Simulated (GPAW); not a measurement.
**Cost against accuracy in the optics of Mn2CuN2**

Settings are changed, step by step, from a base run on Mn2CuN2.

Calculated with GPAW 26.7.0; DFT, revPBE, plane-wave PAW (GPAW data sets), scalar-relativistic, RPA, optical limit.

## (1) Set-up

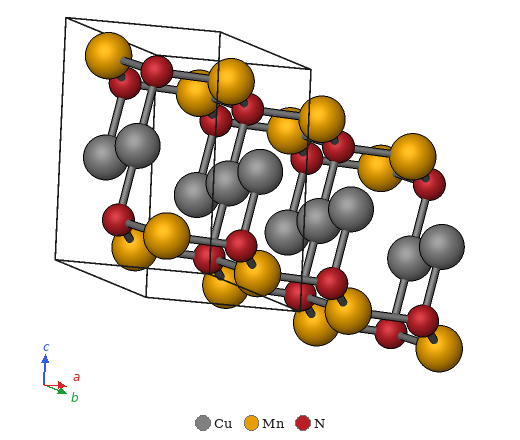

Start, viewed from a free direction; copper grey, manganese orange, nitrogen red. 1×3×1 cells are drawn. This picture shows the conventional cell, with its axes. Some periodic images of atoms are drawn too.

## (2) Ground state

The self-consistent density comes first; it also tells whether there is a gap, which decides the occupations and the need for a Drude term.

This step: DFT, revPBE, plane-wave PAW (GPAW data sets), scalar-relativistic, ground state (GPAW 26.7.0).

File gs.py:

```python
from ase import Atoms
from ase.dft.bandgap import bandgap
from gpaw import GPAW, PW, FermiDirac

atoms = Atoms(['Cu', 'Mn', 'Mn', 'N', 'N'],
              cell=[[2.79807484, -1.60775169, 0.00000000],
                    [2.79807484, 1.60775169, 0.00000000],
                    [-1.88035678, 0.00000000, 6.08763687]],
              scaled_positions=[[0.50000000, 0.50000000, 0.50000000],
                                [0.28644050, 0.28644050, 0.85960900],
                                [0.71355950, 0.71355950, 0.14039100],
                                [0.39693750, 0.39693750, 0.18773800],
                                [0.60306250, 0.60306250, 0.81226200]],
              pbc=[True, True, True])
atoms.set_initial_magnetic_moments([0.6, 4.0, 4.0, 0.0, 0.0])
atoms.calc = GPAW(mode=PW(500), xc='revPBE', kpts={'size': (8, 8, 4), 'gamma': True},
                  occupations=FermiDirac(0.05), maxiter=150, txt='gs.txt')
print('energy (eV)', atoms.get_potential_energy())
print('Fermi level (eV)', atoms.calc.get_fermi_level())
print('valence electrons', atoms.calc.get_number_of_electrons())
print('gap (eV)', bandgap(atoms.calc, output=None)[0])
print('direct gap (eV)', bandgap(atoms.calc, direct=True, output=None)[0])
print('moments', atoms.get_magnetic_moments().round(3).tolist())
atoms.calc.write('gs.gpw')
```

Launch:

```bash
$ OMP_NUM_THREADS=1 python gs.py
```

Numbers of over 12 decimals in the logs are rounded to 6 here.

Log:

```text
__  _  _
 | _ |_)|_||  |
 |__||  | ||/\| - 26.7.0

Versions:
  Python: 3.12.14
  ASE:    3.29.0
  Numpy:  2.5.5
  Scipy:  1.18.1
  Libxc:  7.0.0

Input parameters:
  mode=PW(ecut=500.0),
  kpts=MonkhorstPack(size=(8, 8, 4), gamma=True),
  maxiter=150,
  occupations=Occupations(name='fermi-dirac', width=0.05, fixmagmom=False),
  xc=XC(name='revPBE')

Diagonalizing LCAO Hamiltonian
Converting LCAO to pw mode

       Mn
[...]
|         32 |        13.736 |     0.000 |        14.102 |     0.000 |
|        ... |               |           |               |           |
|         39 |        21.533 |     0.000 |        21.954 |     0.000 |

No gap
No difference between direct/indirect transitions

--- standard output ---
energy (eV) -36.720580
Fermi level (eV) 8.474693
valence electrons 51.0
gap (eV) 0.0
direct gap (eV) 0.0
moments [0.032, 1.501, 1.501, -0.039, -0.039]
[key lines of the parts left out:]
Converged in 18 steps
Free energy:     -36.732845
dipole moment: (-0.000000, -0.000000, -0.000000)  # |e|*Ang
```

It took 5.1 min on 1 thread of Arm Neoverse V2, shared host; peak memory 0.33 GiB.

Numbers from this step:

- energy: -36.72 eV
- Fermi energy: 8.475 eV
- electrons: 51
- site moments: 0.032, 1.501, 1.501, -0.039, -0.039 μB

There are states at the Fermi level within the smearing, so the occupations stay smeared and the carriers get a Drude term.

## (3) Bands for the response

At the fixed density, many empty bands are solved on the mesh of the response, since the spectrum sums over them.

This step: DFT, revPBE, plane-wave PAW (GPAW data sets), scalar-relativistic, bands at fixed density (GPAW 26.7.0).

File nscf.py:

```python
from ase.dft.bandgap import bandgap
from gpaw import GPAW, FermiDirac

calc = GPAW('gs.gpw').fixed_density(kpts={'size': (12, 12, 6), 'gamma': True}, nbands=61, convergence={'bands': 55},
                                    occupations=FermiDirac(0.05), txt='nscf.txt')
print('gap (eV)', bandgap(calc, output=None)[0])
print('direct gap (eV)', bandgap(calc, direct=True, output=None)[0])
calc.write('full.gpw', mode='all')
```

Launch:

```bash
$ OMP_NUM_THREADS=1 python nscf.py
```

Log:

```text
Diagonalizing LCAO Hamiltonian
Converting LCAO to pw mode
convergence criteria:
- Maximum integral of absolute [eigenst]ate change: 4e-08 eV^2 / valence electron
maximum number of iterations: 150

SCF iterations
|iter     |      energy | eigst |  dens |  magmom |
|iter:   1||             | +2.63 |       |  +3.0129|
|iter:   2||             | +1.43 |       |  +3.0129|
|iter:   3||             | +0.07 |       |  +3.0129|
[...]
|iter:   9||             | -6.47 |       |  +3.0129|
|iter:  10||             | -7.35 |       |  +3.0129|
|iter:  11||             | -7.91c|       |  +3.0129|
SCF steps: 11
  __  _  _
 | _ |_)|_||  |
 |__||  | ||/\| - 26.7.0

Versions:
  Python: 3.12.14
  ASE:    3.29.0
  Numpy:  2.5.5
  Scipy:  1.18.1
  Libxc:  7.0.0

Input parameters:
  mode=PW(ecut=500.0),
  convergence={'bands': 55},
  gpts=array([18, 18, 35]),
  kpts=MonkhorstPack(size=(12, 12, 6), gamma=True),
  maxiter=150,
  nbands=61,
  occupations=Occupations(name='fermi-dirac', width=0.05, fixmagmom=False),
  parallel={},
  xc=XC(name='revPBE')

--- standard output ---
gap (eV) 0.0
direct gap (eV) 0.0
```

Run time: 15 min. Hardware: 1 thread; peak memory 0.98 GiB.

## (4) Dielectric function, RPA

Local fields let the induced charge screen the field inside the cell, which as a rule lowers ε, most along directions where the density is uneven.

This step: DFT, revPBE, plane-wave PAW (GPAW data sets), scalar-relativistic, RPA, optical limit (GPAW 26.7.0).

File df.py:

```python
from gpaw.response.df import DielectricFunction

df = DielectricFunction('full.gpw', frequencies={'type': 'nonlinear', 'domega0': 0.03, 'omega2': 8},
                        ecut=80,
                        eta=0.05,
                        nbands=55,
                        rate=0.05,
                        txt='df.txt')
for direction in ['x', 'y', 'z']:
    df.get_dielectric_function(xc='RPA', direction=direction, filename=f'df_{direction}.csv')
```

Launch:

```bash
$ OMP_NUM_THREADS=1 python df.py
```

Log:

```text
Using integrator: PointIntegrator
NonLinearFrequencyDescriptor(from 0.000 to 111.860 eV, 550 points)
Nonperiodic BCs:  [False False False]
Using integrator: PointIntegrator
NonLinearFrequencyDescriptor(from 0.000 to 111.860 eV, 550 points)
Nonperiodic BCs:  [False False False]
Using integrator: PointIntegrator

Calculating chi0 body with:
    Ground state adapter containing:
    Number of spins: 2
    Number of kpoints: 864
    Number of irreducible kpoints: 242
    Number of completely occupied states: 23
    Number of partially occupied states: 30

[...]
Integral kind: spectral function wings

Calculating drude chi0 with:
    Number of frequency points:550
    Plasma frequency decay rate: 0.05 eV

    Ground state adapter containing:
    Number of spins: 2
    Number of kpoints: 864
    Number of irreducible kpoints: 242
    Number of completely occupied states: 23
    Number of partially occupied states: 30

Symmetries of q_c:
    Direct symmetries (Uq -> q): 4
    Indirect symmetries (TUq -> q): 0
In total 4 allowed symmetries.

242 groups of equivalent kpoints. 71.990741% reduction.

Integral kind: intraband
Plasma frequency:
[[3.79+0.j 0.  +0.j 0.17+0.j]
 [0.  +0.j 3.78+0.j 0.  +0.j]
 [0.17+0.j 0.  +0.j 2.13+0.j]]
```

The job ended after 4.9 min (1 thread; peak memory 0.63 GiB).

The Im ε has structure finer than the step of the table below, so its rows give means over 1 eV, whole bins alone (the curve runs from 0.305 to 15.0 eV). Peaks (eV: height): E ∥ z 0.7: 38.9, 2.2: 14.1.

Sum at mesh points, not converged in k. The Im ε by photon energy; means over each step:

| photon energy (eV) | E ∥ x | E ∥ y | E ∥ z |
| --- | --- | --- | --- |
| 1 | 40.9 | 40.8 | 26.2 |
| 2 | 16.9 | 17.0 | 10.2 |
| 3 | 7.51 | 7.49 | 10.5 |
| 4 | 5.13 | 5.11 | 9.99 |
| 5 | 3.34 | 3.34 | 4.62 |
| 6 | 5.26 | 5.25 | 3.39 |
| 7 | 4.71 | 4.68 | 3.02 |
| 8 | 3.91 | 3.91 | 4.34 |
| 9 | 2.37 | 2.37 | 4.35 |
| 10 | 1.44 | 1.45 | 2.71 |
| 11 | 1.47 | 1.47 | 1.98 |
| 12 | 1.64 | 1.64 | 1.99 |
| 13 | 1.80 | 1.80 | 1.64 |
| 14 | 1.57 | 1.54 | 1.33 |

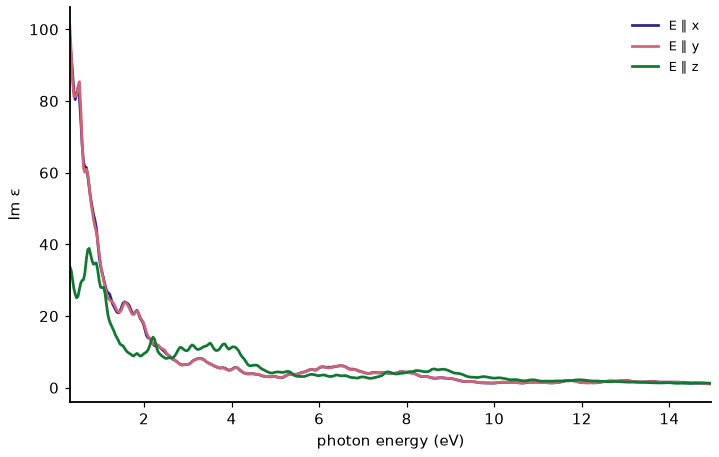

Im ε, plotted against photon energy.

## (5) Fewer bands

Against step 4, at the same geometry, the band count changes.

How many empty bands does the window need?

Changes to df.py since step 4:

```diff
@@ -5,6 +5,6 @@
                         eta=0.05,
-                        nbands=55,
+                        nbands=35,
                         rate=0.05,
                         txt='df.txt')
-for direction in ['x', 'y', 'z']:
+for direction in ['x']:
     df.get_dielectric_function(xc='RPA', direction=direction, filename=f'df_{direction}.csv')
```

Launch:

```bash
$ OMP_NUM_THREADS=1 python df.py
```

Log:

```text
Using integrator: PointIntegrator
NonLinearFrequencyDescriptor(from 0.000 to 92.916 eV, 534 points)
Nonperiodic BCs:  [False False False]
Using integrator: PointIntegrator
NonLinearFrequencyDescriptor(from 0.000 to 92.916 eV, 534 points)
Nonperiodic BCs:  [False False False]
Using integrator: PointIntegrator

Calculating chi0 body with:
    Ground state adapter containing:
    Number of spins: 2
    Number of kpoints: 864
    Number of irreducible kpoints: 242
    Number of completely occupied states: 23
    Number of partially occupied states: 30

[...]
Integral kind: spectral function wings

Calculating drude chi0 with:
    Number of frequency points:534
    Plasma frequency decay rate: 0.05 eV

    Ground state adapter containing:
    Number of spins: 2
    Number of kpoints: 864
    Number of irreducible kpoints: 242
    Number of completely occupied states: 23
    Number of partially occupied states: 30

Symmetries of q_c:
    Direct symmetries (Uq -> q): 4
    Indirect symmetries (TUq -> q): 0
In total 4 allowed symmetries.

242 groups of equivalent kpoints. 71.990741% reduction.

Integral kind: intraband
Plasma frequency:
[[3.79+0.j 0.  +0.j 0.17+0.j]
 [0.  +0.j 3.78+0.j 0.  +0.j]
 [0.17+0.j 0.  +0.j 2.13+0.j]]
```

Run time: 2.5 min. Hardware: 1 thread; peak memory 0.63 GiB.

The runs together. Table of Im ε by photon energy; read off at these points:

| photon energy (eV) | base run | fewer bands |
| --- | --- | --- |
| 1 | 34.6 | 34.6 |
| 2 | 17.2 | 17.2 |
| 3 | 6.52 | 6.54 |
| 4 | 5.11 | 5.16 |
| 5 | 3.11 | 3.12 |
| 6 | 5.51 | 5.55 |
| 7 | 4.35 | 4.41 |
| 8 | 4.26 | 4.29 |
| 9 | 2.57 | 2.61 |
| 10 | 1.33 | 1.21 |
| 11 | 1.56 | 1.34 |
| 12 | 1.48 | - |
| 13 | 2.08 | - |
| 14 | 1.55 | - |

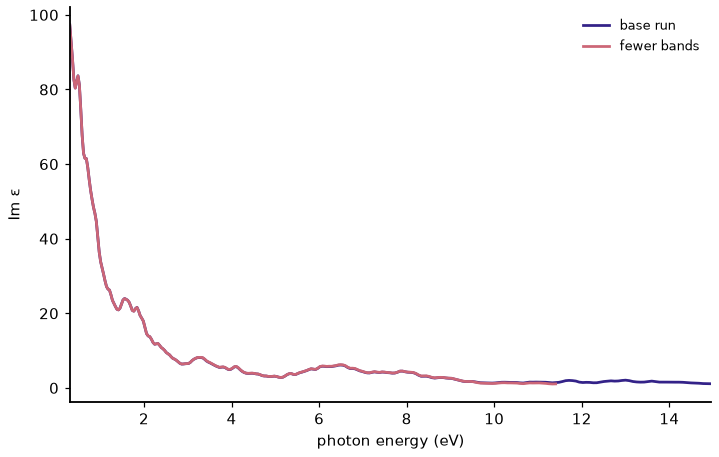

Im ε against photon energy.

## (6) Coarser mesh, 6×6×4

A change of the response mesh tests the sum over the zone.

This step: DFT, revPBE, plane-wave PAW (GPAW data sets), scalar-relativistic, bands at fixed density (GPAW 26.7.0).

Changes to nscf.py since step 3:

```diff
@@ -3,3 +3,3 @@
 
-calc = GPAW('gs.gpw').fixed_density(kpts={'size': (12, 12, 6), 'gamma': True}, nbands=61, convergence={'bands': 55},
+calc = GPAW('gs.gpw').fixed_density(kpts={'size': (6, 6, 4), 'gamma': True}, nbands=61, convergence={'bands': 55},
                                     occupations=FermiDirac(0.05), txt='nscf.txt')
```

Launch:

```bash
$ OMP_NUM_THREADS=1 python nscf.py
```

Log:

```text
Diagonalizing LCAO Hamiltonian
Converting LCAO to pw mode
convergence criteria:
- Maximum integral of absolute [eigenst]ate change: 4e-08 eV^2 / valence electron
maximum number of iterations: 150

SCF iterations
|iter     |      energy | eigst |  dens |  magmom |
|iter:   1||             | +2.63 |       |  +3.0129|
|iter:   2||             | +1.41 |       |  +3.0129|
|iter:   3||             | +0.07 |       |  +3.0129|
[...]
|iter:   9||             | -6.23 |       |  +3.0129|
|iter:  10||             | -7.13 |       |  +3.0129|
|iter:  11||             | -7.79c|       |  +3.0129|
SCF steps: 11
  __  _  _
 | _ |_)|_||  |
 |__||  | ||/\| - 26.7.0

Versions:
  Python: 3.12.14
  ASE:    3.29.0
  Numpy:  2.5.5
  Scipy:  1.18.1
  Libxc:  7.0.0

Input parameters:
  mode=PW(ecut=500.0),
  convergence={'bands': 55},
  gpts=array([18, 18, 35]),
  kpts=MonkhorstPack(size=(6, 6, 4), gamma=True),
  maxiter=150,
  nbands=61,
  occupations=Occupations(name='fermi-dirac', width=0.05, fixmagmom=False),
  parallel={},
  xc=XC(name='revPBE')

--- standard output ---
gap (eV) 0.0
direct gap (eV) 0.0
```

Wall time 3.1 min (1 thread); peak memory 0.35 GiB.

## (7) Dielectric function on the coarser mesh, 6×6×4

This step: DFT, revPBE, plane-wave PAW (GPAW data sets), scalar-relativistic, RPA, optical limit (GPAW 26.7.0).

Changes to df.py since step 5:

```diff
@@ -5,3 +5,3 @@
                         eta=0.05,
-                        nbands=35,
+                        nbands=55,
                         rate=0.05,
```

Launch:

```bash
$ OMP_NUM_THREADS=1 python df.py
```

Log:

```text
Using integrator: PointIntegrator
NonLinearFrequencyDescriptor(from 0.000 to 111.860 eV, 550 points)
Nonperiodic BCs:  [False False False]
Using integrator: PointIntegrator
NonLinearFrequencyDescriptor(from 0.000 to 111.860 eV, 550 points)
Nonperiodic BCs:  [False False False]
Using integrator: PointIntegrator

Calculating chi0 body with:
    Ground state adapter containing:
    Number of spins: 2
    Number of kpoints: 144
    Number of irreducible kpoints: 47
    Number of completely occupied states: 23
    Number of partially occupied states: 30

[...]
Integral kind: spectral function wings

Calculating drude chi0 with:
    Number of frequency points:550
    Plasma frequency decay rate: 0.05 eV

    Ground state adapter containing:
    Number of spins: 2
    Number of kpoints: 144
    Number of irreducible kpoints: 47
    Number of completely occupied states: 23
    Number of partially occupied states: 30

Symmetries of q_c:
    Direct symmetries (Uq -> q): 4
    Indirect symmetries (TUq -> q): 0
In total 4 allowed symmetries.

47 groups of equivalent kpoints. 67.361111% reduction.

Integral kind: intraband
Plasma frequency:
[[4.3 -0.j 0.  +0.j 0.81+0.j]
 [0.  +0.j 4.25-0.j 0.  +0.j]
 [0.81+0.j 0.  +0.j 2.01+0.j]]
```

It took 59 s on 1 thread; peak memory 0.56 GiB.

The sum runs over mesh points 0.38 Å⁻¹ apart with no interpolation, so peaks are partly noise of the mesh, and the Drude plasma energy, a sum over the Fermi surface, isn't converged.

The Im ε has structure finer than the step of the table below, so its rows give means over 2 eV, whole bins alone (the curve runs from 0.305 to 15.0 eV). Peaks (eV: height): dielectric function on the coarser mesh, 6×6×4 0.5: 70.9.

The runs together. Table of Im ε by photon energy; means over each step:

| photon energy (eV) | base run | dielectric function on the coarser mesh, 6×6×4 |
| --- | --- | --- |
| 2 | 16.7 | 16.7 |
| 4 | 5.28 | 5.30 |
| 6 | 4.77 | 4.85 |
| 8 | 3.68 | 3.65 |
| 10 | 1.59 | 1.59 |
| 12 | 1.66 | 1.56 |

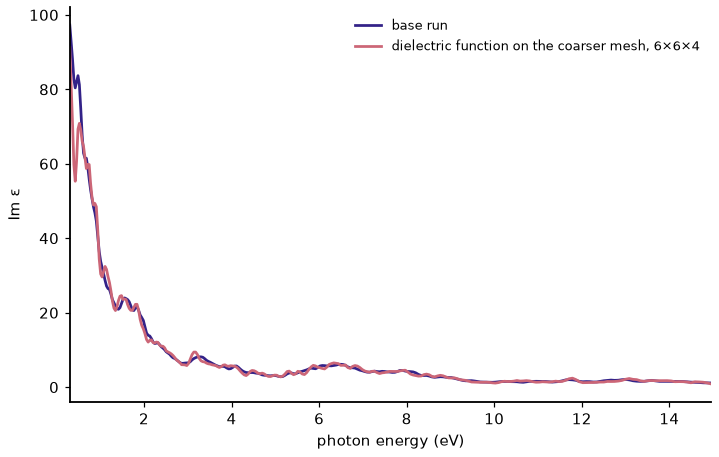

Im ε, plotted against photon energy.

## (8) What came out

The carriers' damping of 0.05 eV is typed, not computed; it shapes the response at the lowest energies. The magnetic state comes from one start and need not be the lowest. In this version of GPAW the matrix elements of the optical limit are incomplete, which can lower ε − 1 by up to a tenth where first-row anions or d states rule, and shift it by more in d metals. GPAW's carrier term has the form −ωp²/(ω + i·rate)², which damps like twice the rate and fails at low energy, so the curves leave the lowest energies out. In the base run the sum runs over mesh points 0.19 Å⁻¹ apart with no interpolation, so peaks are partly noise of the mesh, and the Drude plasma energy, a sum over the Fermi surface, isn't converged.

[Machine, clock and banner lines and Python warnings are left out of the logs.]

[Logs are printed without paths, hosts, clocks, repeated set-up lines and the standing remarks that a program may print on its own settings, such as how far it seeks lower states.]

[Hosts, paths, dates, database ids (printed as entryN), source tags and the programs' standing remarks are cut or masked in the printed files.]
